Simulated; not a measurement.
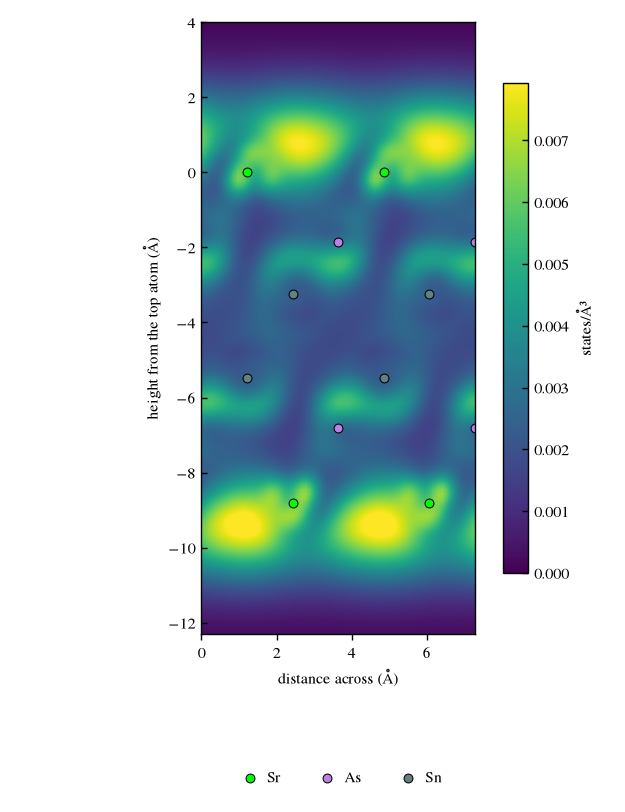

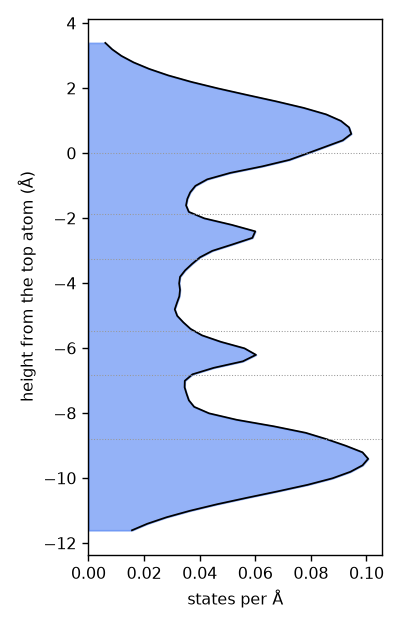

Density of all states between 0.00 and +0.25 eV (zero: the Fermi level) of SrSn2As2(001) (R-3m bulk, 6 atomic planes (those closer than 0.6 Å count as one), 9 Å, Sr-terminated, slab composition SrAsSn): side view, averaged along the second cell vector, and the full density summed over planes, the part near the nuclei included (dotted lines mark the atomic planes).

The first picture shows the smooth PAW orbitals' density alone; the shares below count all of it.

Computed with DFT PBEsol, scalar-relativistic, plane waves, PAW. Cutoff 420 eV, 18 × 18 k-points, Gaussian smearing 0.05 eV, dipole correction. The slab is a cut without reconstruction beyond its cell, at the source's lattice constants, with its lower half held fixed and the rest relaxed. No spin polarisation. Spin–orbit coupling is left out; with Sn it can shift levels and gaps. The run warns that the functional's potential is rough in the thin density of the vacuum, where the tip is; weak contrasts and barriers may feel it.

**Where in the slab do these states sit?**

The window holds 0.79 states per cell. Shares by plane (space cut midway between planes), top to bottom: Sr 32 %, As 8 %, Sn 10 %, Sn 9 %, As 8 %, Sr 33 %; the outer planes' shares include the vacuum, and density in a gap between layers is shared out between the planes on either side. About 16 % lies outside the slab, over 1.5 Å beyond its outer planes. The outer planes of both faces hold more than their share.

Time and hardware: of two timed runs behind this (inputs of 6 atoms), the shorter needed 3 min of wall time and the longer 5.4 min, on one thread of Arm Neoverse N1. Among them: PBEsol relaxation, 3 min. Launch command: `dft run input.yaml --threads 1 --pin off --max-ram 2211MiB --backend cpu --events-out ev --progress --plain --runs-dir out`. The hosts were shared with other jobs. The program was a development build.
